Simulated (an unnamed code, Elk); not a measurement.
# TiS2 sheet: optical absorption, part 2 of 2

Aim: how much light one layer of TiS2 absorbs, and at which energies. The cell is first relaxed with the unnamed code.

Elk 11.2.3 (patched build); DFT, PBEsol, all-electron APW+lo, Dirac cores, scalar-relativistic bands, independent-particle optical response without local fields.

So far: Starting point; Relaxation.

**3. Ground state**

First the ground state: is it a metal or has it a gap?

This step: DFT, PBEsol, all-electron APW+lo, Dirac cores, scalar-relativistic bands, ground state (Elk 11.2.3 (patched build)).

The cell differs from the one that the last finished run ended in (c 29.406 → 18.803 Å).

elk.in

```
tasks
  0
  120

xctype
  22

nempty
  14

lorbcnd
  .true.

rgkmax
  7.0

swidth
  0.0018375

maxscl
  100

epsengy
  1e-05

sppath
  './'

avec
  6.322540115565 0.000000005264 0.000000000000
  -3.161270062341 5.475480353893 0.000000000000
  0.000000000000 0.000000000000 35.532830765546

atoms
  2
  'Ti.in'
  1
  1.000000000000 1.000000000000 0.500000000000   0.000 0.000 0.000
  'S.in'
  2
  0.666666666667 0.333333333333 0.575942637400   0.000 0.000 0.000
  0.333333333333 0.666666666667 0.424057362600   0.000 0.000 0.000

ngridk
  14 14 1

vkloff
  0.2500 0.5000 0.0000
```

On the command line:

```bash
$ OMP_NUM_THREADS=2 elk
```

Numbers of over 12 decimals in the logs are rounded to 6 here.

What it wrote:

```text
┌─────────────────────────┐
│ Elk code version 11.2.3 │
└─────────────────────────┘

All units are atomic (Hartree, Bohr, etc.)

┌─────────────────────────────────────────────────┐
│ Ground-state run starting from atomic densities │
└─────────────────────────────────────────────────┘

Lattice vectors :
   6.322540116      0.5264000000E-08   0.000000000
  -3.161270062       5.475480354       0.000000000
   0.000000000       0.000000000       35.53283077

Reciprocal lattice vectors :
  0.9937754746      0.5737565389      -0.000000000
 -0.9553927254E-09   1.147513076       0.000000000
   0.000000000      -0.000000000      0.1768276034

Unit cell volume      :    1230.109086
Brillouin zone volume :   0.2016489564

Muffin-tin inner radius fraction :   0.1000000000E-01

Nuclei treated as point charges

Species : 1 (Ti)
 parameters loaded from : Ti.in
 name : titanium
 nuclear charge    :   -22.00000000
 electronic charge :    22.00000000
 atomic mass :    87256.20317
 muffin-tin radius :    2.342316055
 number of radial points in muffin-tin :    993
 inner part over the whole radius :   0.9901857812E-02
 number on inner part of muffin-tin    :    698
 approximate nuclear radius :   0.6805665174E-04
 number of mesh points to nuclear radius :    325
 atomic positions (lattice), magnetic fields (Cartesian) :
  1 :   0.00000000  0.00000000  0.00000000    0.00000000  0.00000000  0.00000000

Species : 2 (S)
 parameters loaded from : S.in
 name : sulphur
 nuclear charge    :   -16.00000000
 electronic charge :    16.00000000
 atomic mass :    58450.91931
 muffin-tin radius :    2.147123050
 number of radial points in muffin-tin :    793
 inner part over the whole radius :   0.9963435666E-02
 number on inner part of muffin-tin    :    554
 approximate nuclear radius :   0.6195814986E-04
 number of mesh points to nuclear radius :    251
 atomic positions (lattice), magnetic fields (Cartesian) :
  1 :  -0.33333333  0.33333333  0.07594264    0.00000000  0.00000000  0.00000000
  2 :   0.33333333 -0.33333333 -0.07594264    0.00000000  0.00000000  0.00000000

Total number of atoms per unit cell :    3
Total muffin-tin volume :    136.7558385
 ratio of muffin-tin to unit cell volume :   0.1111737488

Spin treatment :
 spin-unpolarised

Number of Bravais lattice symmetries :   24
Number of crystal symmetries         :   12
Crystal has inversion symmetry
Real symmetric eigensolver will be used

k-point grid :     14    14     1
k-point offset :   0.2500000000      0.5000000000       0.000000000
k-point set is reduced with full crystal symmetry group
Total number of k-points :      105

Muffin-tin radius times maximum |G+k| :    7.000000000
 using average radius
Maximum |G+k| for APW functions       :    3.164288906
Maximum (1/2)|G+k|²                   :    5.006362140
Maximum |G| for potential and density :    12.00000000
Constant for pseudocharge density :    7
 order of it for each species :   14  14
 order of it for pair densities of each species (exact exchange by exxq0 0: 14) :   11   9
Radial integration step length :    1

G-vector grid sizes :     25    25   140
Number of G-vectors :    35727

Maximum angular momentum used for
 APW functions            :    8
 outer part of muffin-tin :    6
 inner part of muffin-tin :    2

Total nuclear charge    :   -54.00000000
Total core charge       :    30.00000000
Total valence charge    :    24.00000000
Total excess charge     :    0.000000000
Total electronic charge :    54.00000000

Effective Wigner radius, rₛ :    1.758546078

Number of empty states         :     42
Total number of valence states :     55
Total number of core states    :     30

Conduction state local-orbitals added automatically
Third-order local-orbitals added for an l without core states : F
Total number of local-orbitals :    170

Exchange-correlation functional :     22     0     0
 PBEsol, Phys. Rev. Lett. 100, 136406 (2008)
 gradient requirement :    1
 generalised gradient approximation (GGA)

Smearing type :    3
 Fermi-Dirac
Smearing width :   0.1837500000E-02
Effective electronic temperature (K) :    580.2366081

Mixing type :    3
 Broyden mixing, J. Phys. A: Math. Gen. 17, L317 (1984)

Kohn-Sham potential initialised from atomic data

┌──────────────────────────────┐
│ Self-consistent loop started │
└──────────────────────────────┘

┌─────────────────┐
│ Loop number : 1 │
└─────────────────┘

Energies :
 Fermi                       :    -0.164164
 sum of occupied eigenvalues :     -964.32981075146
 electron kinetic            :      1659.9147145353
 core electron kinetic       :      1565.8746123370
 Coulomb                     :     -3219.4095224437
 Coulomb potential           :     -2503.1445915396
 nuclear-nuclear             :      690.04208134141
 electron-nuclear            :     -5317.7808239537
 Hartree                     :      1408.3292201686
 Madelung                    :     -1967.8372266739
 xc potential                :     -121.09993374709
 exchange                    :     -88.558924512340
 correlation                 :     -2.554672
 electron entropic           :    -0.49318669281988E-06
 total energy                :     -1650.6084054084

Density of states at Fermi energy :   0.1499119799E-01
 (states/Hartree/unit cell)

Estimated indirect band gap :   0.2929676538E-01
 from k-point 98 to k-point 46
Estimated direct band gap   :   0.5235971672E-01
 at k-point 98

Charges :
 core                        :    30.00000000
 valence                     :    24.00000000
 interstitial                :    4.909562780
 muffin-tins (core leakage)
  species : 1 (Ti)
   atom 1                    :    19.90113201     ( -0.2184390215E-06)
  species : 2 (S)
   atom 1                    :    14.59465260     (  0.1015478860E-03)
   atom 2                    :    14.59465260     (  0.1015478860E-03)
 total in muffin-tins        :    49.09043722
 total calculated charge     :    53.99814201
 total charge                :    54.00000000
 error                       :   0.1857986491E-02

┌─────────────────┐
│ Loop number : 2 │
└─────────────────┘

Energies :
 Fermi                       :    -0.163484
 sum of occupied eigenvalues :     -964.30709480205
 electron kinetic            :      1659.8366148277
 core electron kinetic       :      1565.8091233937
 Coulomb                     :     -3219.4440964029
 Coulomb potential           :     -2503.0434778870
 nuclear-nuclear             :      690.04208134141
 electron-nuclear            :     -5317.9515530347
 Hartree                     :      1408.4653752903
 Madelung                    :     -1967.9223574594
 xc potential                :     -121.10023174268
 exchange                    :     -88.561769334269
 correlation                 :     -2.554817
 electron entropic           :    -0.64693385988634E-06
 total energy                :     -1650.7240690522

Density of states at Fermi energy :   0.2030423767E-01
 (states/Hartree/unit cell)

Estimated indirect band gap :   0.2816514405E-01
 from k-point 98 to k-point 46
Estimated direct band gap   :   0.5094642065E-01
 at k-point 98

Charges :
 core                        :    30.00000000
 valence                     :    24.00000000
 interstitial                :    4.909619559
 muffin-tins (core leakage)
  species : 1 (Ti)
   atom 1                    :    19.91565614     ( -0.2184412651E-06)
  species : 2 (S)
   atom 1                    :    14.58736215     (  0.1015948197E-03)
   atom 2                    :    14.58736215     (  0.1015948197E-03)
 total in muffin-tins        :    49.09038044
 total calculated charge     :    53.99814488
 total charge                :    54.00000000
 error                       :   0.1855123467E-02

RMS change in Kohn-Sham potential (target) :   0.3886342211     (  0.1000000000E-05)
Absolute change in total energy (target)   :   0.1156636438     (  0.1000000000E-04)

[... 14 loops left out ...]

┌──────────────────┐
│ Loop number : 17 │
└──────────────────┘

Energies :
 Fermi                       :    -0.86263739320578E-01
 sum of occupied eigenvalues :     -960.34445125781
 electron kinetic            :      1661.4610308108
 core electron kinetic       :      1565.6338817158
 Coulomb                     :     -3220.3867066269
 Coulomb potential           :     -2502.6051104577
 nuclear-nuclear             :      690.04208134141
 electron-nuclear            :     -5320.2721877285
 Hartree                     :      1409.8433997602
 Madelung                    :     -1969.0841513981
 xc potential                :     -119.20037161088
 exchange                    :     -88.660788168099
 correlation                 :     -2.556766
 electron entropic           :    -0.18299091493432E-03
 total energy                :     -1650.1434132588

Density of states at Fermi energy :    15.93732095
 (states/Hartree/unit cell)

Estimated indirect band gap :   0.1947502278E-02
 from k-point 1 to k-point 98
Estimated direct band gap   :   0.2586042419E-01
 at k-point 1

Charges :
 core                        :    30.00000000
 valence                     :    24.00000000
 interstitial                :    4.937025635
 muffin-tins (core leakage)
  species : 1 (Ti)
   atom 1                    :    20.28125810     ( -0.2184876671E-06)
  species : 2 (S)
   atom 1                    :    14.39085813     (  0.1012740683E-03)
   atom 2                    :    14.39085813     (  0.1012740683E-03)
 total in muffin-tins        :    49.06297437
 total calculated charge     :    53.99831987
 total charge                :    54.00000000
 error                       :   0.1680132773E-02

RMS change in Kohn-Sham potential (target) :   0.9170570233E-07 (  0.1000000000E-05)
Absolute change in total energy (target)   :   0.9795286587E-05 (  0.1000000000E-04)

Convergence targets achieved

┌──────────────────┐
│ Loop number : 18 │
└──────────────────┘

Energies :
 Fermi                       :    -0.86263727869393E-01
 sum of occupied eigenvalues :     -960.34445071350
 electron kinetic            :      1661.4610309653
 core electron kinetic       :      1565.6338817601
 Coulomb                     :     -3220.3867064075
 Coulomb potential           :     -2502.6051124462
 nuclear-nuclear             :      690.04208134141
 electron-nuclear            :     -5320.2721852972
 Hartree                     :      1409.8433975483
 Madelung                    :     -1969.0841501844
 xc potential                :     -119.20036923262
 exchange                    :     -88.660788142891
 correlation                 :     -2.556766
 electron entropic           :    -0.18299087360811E-03
 total energy                :     -1650.1434128572

Density of states at Fermi energy :    15.93731689
 (states/Hartree/unit cell)

Estimated indirect band gap :   0.1947501560E-02
 from k-point 1 to k-point 98
Estimated direct band gap   :   0.2586042807E-01
 at k-point 1

Charges :
 core                        :    30.00000000
 valence                     :    24.00000000
 interstitial                :    4.937025651
 muffin-tins (core leakage)
  species : 1 (Ti)
   atom 1                    :    20.28125796     ( -0.2184884753E-06)
  species : 2 (S)
   atom 1                    :    14.39085819     (  0.1012740698E-03)
   atom 2                    :    14.39085819     (  0.1012740698E-03)
 total in muffin-tins        :    49.06297435
 total calculated charge     :    53.99831987
 total charge                :    54.00000000
 error                       :   0.1680132782E-02

┌──────────────────────────────┐
│ Self-consistent loop stopped │
└──────────────────────────────┘

Warning : core states of species 2 leak from the muffin-tin :   0.1012740698E-03

Wrote STATE.OUT
```

Numbers from this step:

```
total energy           : -1650 Ha
Fermi energy           : -2.347 eV
DOS at the Fermi level : 0.5857 states/eV/cell
```

There are states at the Fermi level within the smearing, so the occupations stay smeared and the carriers get a Drude term.

**4. Independent particles**

The spectrum is a sum over vertical transitions between filled and empty bands at the fixed density, so many empty bands are needed.

This step: DFT, PBEsol, all-electron APW+lo, Dirac cores, scalar-relativistic bands, independent-particle optical response without local fields (Elk 11.2.3 (patched build)).

elk.in, as its differences from that of step 3:

```diff
@@ -1,4 +1,10 @@
 tasks
-  0
-  120
+  121
+
+optcomp
+  1 1
+  3 3
+
+intraband
+  .true.
 
@@ -17,9 +23,7 @@
 swidth
-  0.0018375
+  0.0110248
 
-maxscl
-  100
-
-epsengy
-  1e-05
+wplot
+  400 100 0
+  0.0 0.55124
```

On the command line:

```bash
$ OMP_NUM_THREADS=2 elk
```

What it wrote:

```text
┌─────────────────────────────────┐
│ Elk code version 11.2.3 started │
└─────────────────────────────────┘

Info(readinput): the functional depends on the density's gradient
 muffin-tin radial points multiplied by    2.00000
 (not where nrmtscf is given)

┌────────────────────┐
│ Current task : 121 │
└────────────────────┘
Info(checkmt): changed muffin-tin radius of species 1 (Ti) from   2.4000 to   2.3423
Info(checkmt): changed muffin-tin radius of species 2 (S) from   2.2000 to   2.1471

Info(findsymcrys): atomic basis shift (lattice) :
   0.000000000       0.000000000      0.5000000000
See GEOMETRY.OUT for new atomic positions

Info(dielectric):
 dielectric tensor written to EPSILON_ij.OUT
 optical conductivity written to SIGMA_ij.OUT
 plasma frequency written to PLASMA_ij.OUT
 for components
  i = 1, j = 1
  i = 3, j = 3

┌──────────────────┐
│ Elk code stopped │
└──────────────────┘
```

The absorbance of the free sheet, E ∥ x has structure finer than the step of the table below, so its rows give means over 1 eV, whole bins alone (the curve runs from 0.3 to 15.0 eV). Peaks (eV: height): 1.6: 9.79, 4.3: 12.3, 10.5: 12.9.

Sum at mesh points, not converged in k. Absorbance of the free sheet, E ∥ x against photon energy; means over each step:

```csv
photon energy (eV),"absorbance of the free sheet, E ∥ x (%)"
1,5.44
2,7.12
3,5.91
4,10.5
5,11.4
6,8.12
7,5.16
8,6.02
9,8.86
10,11.7
11,11.8
12,9.89
13,8.66
14,7.33
```

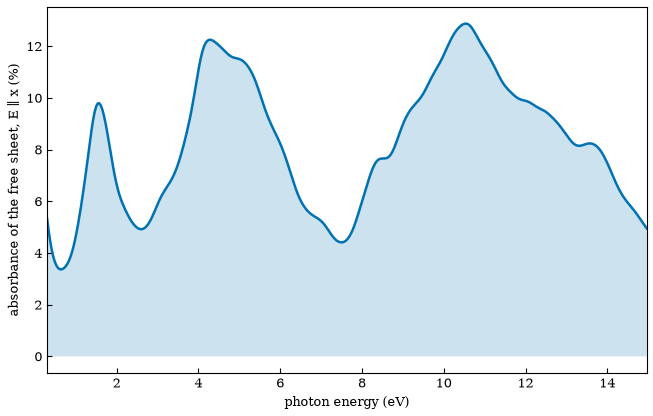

Absorbance of the free sheet, E ∥ x, plotted against photon energy.

The Im polarisability per area, E ∥ x has structure finer than the step of the table below, so its rows give means over 1 eV, whole bins alone (the curve runs from 0.3 to 15.0 eV). Peaks (eV: height): 1.5: 11.3, 4.2: 5.21.

Sum at mesh points, not converged in k. Table of Im polarisability per area, E ∥ x by photon energy; means over each step:

```csv
photon energy (eV),"Im polarisability per area, E ∥ x (Å)"
1,8.94
2,6.42
3,3.28
4,4.62
5,4.07
6,2.35
7,1.23
8,1.25
9,1.70
10,2.08
11,1.93
12,1.45
13,1.15
14,0.894
```

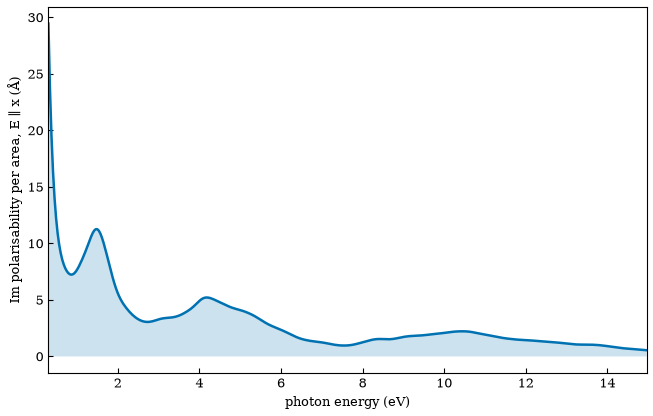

Im polarisability per area, E ∥ x, plotted against photon energy.

**5. What came out**

In words: At this level (PBEsol, independent particles) the TiS2 sheet is metallic or nearly so and absorbs 5.5 % of green light at normal incidence. The carriers' damping of 0.3 eV is typed, not computed; it shapes the response at the lowest energies. The run has no spin polarisation; magnetic order or correlation, untested here, could change the spectrum. In the base run the cell is 18.8 Å high, and the in-plane polarisability is (ε − 1) times that height over 4π; a run in another cell uses its own height. The sum runs over mesh points 0.15 Å⁻¹ apart with no interpolation, so peaks are partly noise of the mesh, and the Drude plasma energy, a sum over the Fermi surface, isn't converged. Besides steps told in other documents, this task had 2 steps that ran out of time; those not told in a step above aren't shown.

[Machine, clock and banner lines and Python warnings are left out of the logs.]

[Logs are printed without paths, hosts, clocks, repeated set-up lines and the standing remarks that a program may print on its own settings, such as how far it seeks lower states.]

[Hosts, paths, dates, database ids (printed as entryN), source tags and the programs' standing remarks are cut or masked in the printed files.]
